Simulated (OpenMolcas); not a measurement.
## Multiconfigurational calculation for Fe⁴⁺

- system: Fe⁴⁺, among 6 point charges of −2.2 e at 1.78 Å, tetragonal octahedron (D4h), axial distortion 0.96, whose field is part of the energies.
- method: state-averaged SS-CASPT2, IPEA shift 0.25, imaginary shift 0.1 hartree, closed shells 3s 3p correlated, active space 4 electrons in the shell 3d, basis ANO-RCC-VDZP, DKH2 scalar Hamiltonian, spin-orbit coupling by RASSI with atomic mean-field integrals (OpenMolcas)

## Input file
```
&GATEWAY
Coord
1

Fe 0.0 0.0 0.0
Basis=ANO-RCC-VDZP
Group=XYZ
NoMove
AngMom=0.0 0.0 0.0
AMFI
XField
3 Angstrom 0
1.780000 0.000000 0.000000 -2.200000
0.000000 1.780000 0.000000 -2.200000
0.000000 0.000000 1.708800 -2.200000
&SEWARD
&RASSCF
FileOrb=start.orb
Symmetry=1
Spin=5
nActEl=4 0 0
Inactive=3 6
Ras2=5 0
CIRoot=5 5 1
SDav=5
CIMx=300
Iter=120 100
PrWF=0.3
OrbListing=Nothing
MaxOrb=0
>>> COPY $Project.JobIph JOB001
&RASSCF
FileOrb=start.orb
Symmetry=1
Spin=3
nActEl=4 0 0
Inactive=3 6
Ras2=5 0
CIRoot=45 45 1
SDav=45
CIMx=300
Iter=120 100
PrWF=0.3
OrbListing=Nothing
MaxOrb=0
>>> COPY $Project.JobIph JOB002
&RASSCF
FileOrb=start.orb
Symmetry=1
Spin=1
nActEl=4 0 0
Inactive=3 6
Ras2=5 0
CIRoot=50 50 1
SDav=50
CIMx=300
Iter=120 100
PrWF=0.3
OrbListing=Nothing
MaxOrb=0
>>> COPY $Project.JobIph JOB003
&RASSI
NrOfJobIphs=3 5 45 50
1 2 3 4 5
1 2 3 4 5 6 7 8 9 10 11 12 13 14 15 16 17 18 19 20 21 22 23 24 25 26 27
28 29 30 31 32 33 34 35 36 37 38 39 40 41 42 43 44 45
1 2 3 4 5 6 7 8 9 10 11 12 13 14 15 16 17 18 19 20 21 22 23 24 25 26 27
28 29 30 31 32 33 34 35 36 37 38 39 40 41 42 43 44 45 46 47 48 49 50
IphNames
JOB001
JOB002
JOB003
EJob
SpinOrbit
DIPRint=1.0
SOCoupling=1000.0
Subsets=2
Property=9
'ANGMOM' 1 'ANGMOM' 2 'ANGMOM' 3 'MLTPL  1' 1 'MLTPL  1' 2 'MLTPL  1' 3
'AMFI' 1 'AMFI' 2 'AMFI' 3
SOProperty=3
'ANGMOM' 1 'ANGMOM' 2 'ANGMOM' 3
>>> COPY JOB001 $Project.JobIph
&CASPT2
Multistate=5 1 2 3 4 5
NoMult
Frozen=2 3
IPEA=0.25
Imaginary=0.1
MaxIter=60
WThr=0.0 0.3 0.05
PrWF=0.5
NoMix
>>> COPY JOB002 $Project.JobIph
&CASPT2
Multistate=45 1 2 3 4 5 6 7 8 9 10 11 12 13 14 15 16 17 18 19 20 21 22
23 24 25 26 27 28 29 30 31 32 33 34 35 36 37 38 39 40 41 42 43 44 45
NoMult
Frozen=2 3
IPEA=0.25
Imaginary=0.1
MaxIter=60
WThr=0.0 0.3 0.05
PrWF=0.5
NoMix
>>> COPY JOB003 $Project.JobIph
&CASPT2
Multistate=50 1 2 3 4 5 6 7 8 9 10 11 12 13 14 15 16 17 18 19 20 21 22
23 24 25 26 27 28 29 30 31 32 33 34 35 36 37 38 39 40 41 42 43 44 45 46
47 48 49 50
NoMult
Frozen=2 3
IPEA=0.25
Imaginary=0.1
MaxIter=60
WThr=0.0 0.3 0.05
PrWF=0.5
NoMix
```

The file start.orb holds starting orbitals from an earlier step. A driver script formed the levels outside the program, from RASSI's spin-orbit matrix and the CASPT2 energies (for multi-state variants, the effective Hamiltonian), averaged over the components of each term or state. The log and the time are those of the CASPT2 step.

Command:
```bash
OMP_NUM_THREADS=1 MOLCAS_MEM=1689 MOLCAS_PROJECT=a pymolcas a.inp > a.log  # once for each step of the input, in one work folder
```

## Output (extracts)
```
--- CASPT2 ---
Orbital specifications:
      -----------------------

      Symmetry species                           1   2
                                                ag  au
      Frozen orbitals                            2   3
      Inactive orbitals                          1   3
      Active orbitals                            5   0
      Secondary orbitals                         7  13
      Deleted orbitals                           0   0
      Number of basis functions                 15  19
Type of calculation                        SS-CASPT2
      Fock operator                              state-specific
      IPEA shift                                 0.25
      Real shift                                 0.00
      Imaginary shift                            0.10
      The input orbitals will be transformed to quasi-canonical
Reference energy:       -1283.4343652759
      E2 (Non-variational):      -0.2318309987
      Shift correction:          -0.0000507640
      E2 (Variational):          -0.2318817627
      Total energy:           -1283.6662470386
      Residual norm:              0.0000002814
      Reference weight:           0.96852
      Contributions to the CASPT2 correlation energy
      Active & Virtual Only:         -0.0255588828
      One Inactive Excited:          -0.1149704966
      Two Inactive Excited:          -0.0913016193
Reference energy:       -1283.4254290994
      E2 (Non-variational):      -0.2317470048
      Shift correction:          -0.0000507285
      E2 (Variational):          -0.2317977333
      Total energy:           -1283.6572268327
      Residual norm:              0.0000002328
      Reference weight:           0.96854
      Contributions to the CASPT2 correlation energy
      Active & Virtual Only:         -0.0254513916
      One Inactive Excited:          -0.1149836005
      Two Inactive Excited:          -0.0913120127
::    CASPT2 Root  1     Total energy:  -1283.66624704
::    CASPT2 Root  2     Total energy:  -1283.65722683
::    CASPT2 Root  3     Total energy:  -1283.64238498
::    CASPT2 Root  4     Total energy:  -1283.64238498
::    CASPT2 Root  5     Total energy:  -1283.63725759
--- CASPT2 ---
Orbital specifications:
      -----------------------

      Symmetry species                           1   2
                                                ag  au
      Frozen orbitals                            2   3
      Inactive orbitals                          1   3
      Active orbitals                            5   0
      Secondary orbitals                         7  13
      Deleted orbitals                           0   0
      Number of basis functions                 15  19
Type of calculation                        SS-CASPT2
      Fock operator                              state-specific
      IPEA shift                                 0.25
      Real shift                                 0.00
      Imaginary shift                            0.10
      The input orbitals will be transformed to quasi-canonical
Reference energy:       -1283.3193100669
      E2 (Non-variational):      -0.2339913994
      Shift correction:          -0.0000554610
      E2 (Variational):          -0.2340468604
      Total energy:           -1283.5533569273
      Residual norm:              0.0000000895
      Reference weight:           0.96800
      Contributions to the CASPT2 correlation energy
      Active & Virtual Only:         -0.0262733117
      One Inactive Excited:          -0.1181502535
      Two Inactive Excited:          -0.0895678342
Reference energy:       -1283.3168243387
      E2 (Non-variational):      -0.2338309786
      Shift correction:          -0.0000557503
      E2 (Variational):          -0.2338867290
      Total energy:           -1283.5507110677
      Residual norm:              0.0000001501
      Reference weight:           0.96795
      Contributions to the CASPT2 correlation energy
      Active & Virtual Only:         -0.0259427572
      One Inactive Excited:          -0.1190783486
      Two Inactive Excited:          -0.0888098728
::    CASPT2 Root  1     Total energy:  -1283.55335693
::    CASPT2 Root  2     Total energy:  -1283.55071107
::    CASPT2 Root  3     Total energy:  -1283.55071108
::    CASPT2 Root  4     Total energy:  -1283.54272300
::    CASPT2 Root  5     Total energy:  -1283.53894794
::    CASPT2 Root  6     Total energy:  -1283.53920130
::    CASPT2 Root  7     Total energy:  -1283.53920130
::    CASPT2 Root  8     Total energy:  -1283.53747508
::    CASPT2 Root  9     Total energy:  -1283.53887677
::    CASPT2 Root 10     Total energy:  -1283.53387230
::    CASPT2 Root 11     Total energy:  -1283.53387230
::    CASPT2 Root 12     Total energy:  -1283.53237533
::    CASPT2 Root 13     Total energy:  -1283.51989658
::    CASPT2 Root 14     Total energy:  -1283.51989659
::    CASPT2 Root 15     Total energy:  -1283.51777524
::    CASPT2 Root 16     Total energy:  -1283.52160507
::    CASPT2 Root 17     Total energy:  -1283.51787435
::    CASPT2 Root 18     Total energy:  -1283.51787435
::    CASPT2 Root 19     Total energy:  -1283.51305416
::    CASPT2 Root 20     Total energy:  -1283.51056118
::    CASPT2 Root 21     Total energy:  -1283.50933788
::    CASPT2 Root 22     Total energy:  -1283.50817780
::    CASPT2 Root 23     Total energy:  -1283.50761709
::    CASPT2 Root 24     Total energy:  -1283.50761710
::    CASPT2 Root 25     Total energy:  -1283.49589966
::    CASPT2 Root 26     Total energy:  -1283.49589967
::    CASPT2 Root 27     Total energy:  -1283.49219915
::    CASPT2 Root 28     Total energy:  -1283.49244479
::    CASPT2 Root 29     Total energy:  -1283.48987210
::    CASPT2 Root 30     Total energy:  -1283.48987210
--- CASPT2 ---
Orbital specifications:
      -----------------------

      Symmetry species                           1   2
                                                ag  au
      Frozen orbitals                            2   3
      Inactive orbitals                          1   3
      Active orbitals                            5   0
      Secondary orbitals                         7  13
      Deleted orbitals                           0   0
      Number of basis functions                 15  19
Type of calculation                        SS-CASPT2
      Fock operator                              state-specific
      IPEA shift                                 0.25
      Real shift                                 0.00
      Imaginary shift                            0.10
      The input orbitals will be transformed to quasi-canonical
Reference energy:       -1283.2597192349
      E2 (Non-variational):      -0.2379788489
      Shift correction:          -0.0000579079
      E2 (Variational):          -0.2380367568
      Total energy:           -1283.4977559917
      Residual norm:              0.0000004211
      Reference weight:           0.96706
      Contributions to the CASPT2 correlation energy
      Active & Virtual Only:         -0.0256252146
      One Inactive Excited:          -0.1248550980
      Two Inactive Excited:          -0.0874985363
Reference energy:       -1283.2583310761
      E2 (Non-variational):      -0.2359185565
      Shift correction:          -0.0000572949
      E2 (Variational):          -0.2359758515
      Total energy:           -1283.4943069275
      Residual norm:              0.0000001928
      Reference weight:           0.96733
      Contributions to the CASPT2 correlation energy
      Active & Virtual Only:         -0.0243188582
      One Inactive Excited:          -0.1274774933
      Two Inactive Excited:          -0.0841222050
::    CASPT2 Root  1     Total energy:  -1283.49775599
::    CASPT2 Root  2     Total energy:  -1283.49430693
::    CASPT2 Root  3     Total energy:  -1283.49395769
::    CASPT2 Root  4     Total energy:  -1283.49395770
::    CASPT2 Root  5     Total energy:  -1283.49022777
::    CASPT2 Root  6     Total energy:  -1283.48054462
::    CASPT2 Root  7     Total energy:  -1283.48943500
::    CASPT2 Root  8     Total energy:  -1283.48672984
::    CASPT2 Root  9     Total energy:  -1283.48321362
::    CASPT2 Root 10     Total energy:  -1283.48321362
::    CASPT2 Root 11     Total energy:  -1283.48054678
::    CASPT2 Root 12     Total energy:  -1283.48054678
::    CASPT2 Root 13     Total energy:  -1283.47919291
::    CASPT2 Root 14     Total energy:  -1283.46084208
::    CASPT2 Root 15     Total energy:  -1283.46084208
::    CASPT2 Root 16     Total energy:  -1283.45834277
::    CASPT2 Root 17     Total energy:  -1283.46936257
::    CASPT2 Root 18     Total energy:  -1283.46805679
::    CASPT2 Root 19     Total energy:  -1283.45739242
::    CASPT2 Root 20     Total energy:  -1283.44049498
::    CASPT2 Root 21     Total energy:  -1283.44049499
::    CASPT2 Root 22     Total energy:  -1283.43973308
::    CASPT2 Root 23     Total energy:  -1283.44524513
::    CASPT2 Root 24     Total energy:  -1283.43890898
::    CASPT2 Root 25     Total energy:  -1283.42444935
::    CASPT2 Root 26     Total energy:  -1283.41861031
::    CASPT2 Root 27     Total energy:  -1283.41775806
::    CASPT2 Root 28     Total energy:  -1283.41775806
::    CASPT2 Root 29     Total energy:  -1283.40215090
::    CASPT2 Root 30     Total energy:  -1283.40215091
```

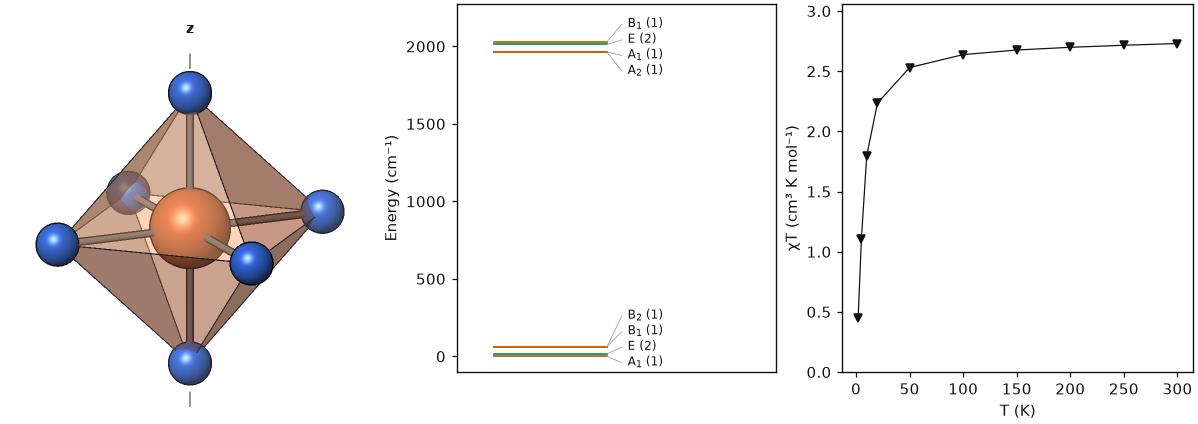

Fig. 1: Fe⁴⁺ (3d⁴) among 6 point charges of −2.2 e at 1.78 Å, arranged as: tetragonal octahedron (D4h), axial distortion 0.96, with its levels and susceptibility. Labels give the representation in O, Td, D4 or D3 as the site allows (double group for half-integer spin) where it could be assigned and, in brackets, the degeneracy; spin-free states, where drawn, share the zero of the spin-orbit levels. Powder susceptibility by Van Vleck's formula. The ground level is A₁, non-degenerate, 100 % from states of spin multiplicity 5. The next level lies at 16 cm⁻¹ (E). χT is 0.452 cm³ K mol⁻¹ at 2 K and 2.73 at 300 K, an effective moment of 4.67 μB.

## Results in brief

| quantity | value |
| --- | --- |
| outcome | converged |
| energy of the lowest spin-free term | −1283.66625 hartree |
| energy of the lowest spin-orbit level | −1283.66675 hartree |
| CASPT2 correlation energy | −0.2319 hartree |
| largest spread among components of a term | 0.0 cm⁻¹ |
| lowest reference weight | 0.956 |
| hardware | 1 CPU thread, shared host |
| wall time | 5.2 s |

## Remarks

Limits: point charges lack covalency, field too small at true ligand charges; small active space favours high spin, ground spin may be wrong.
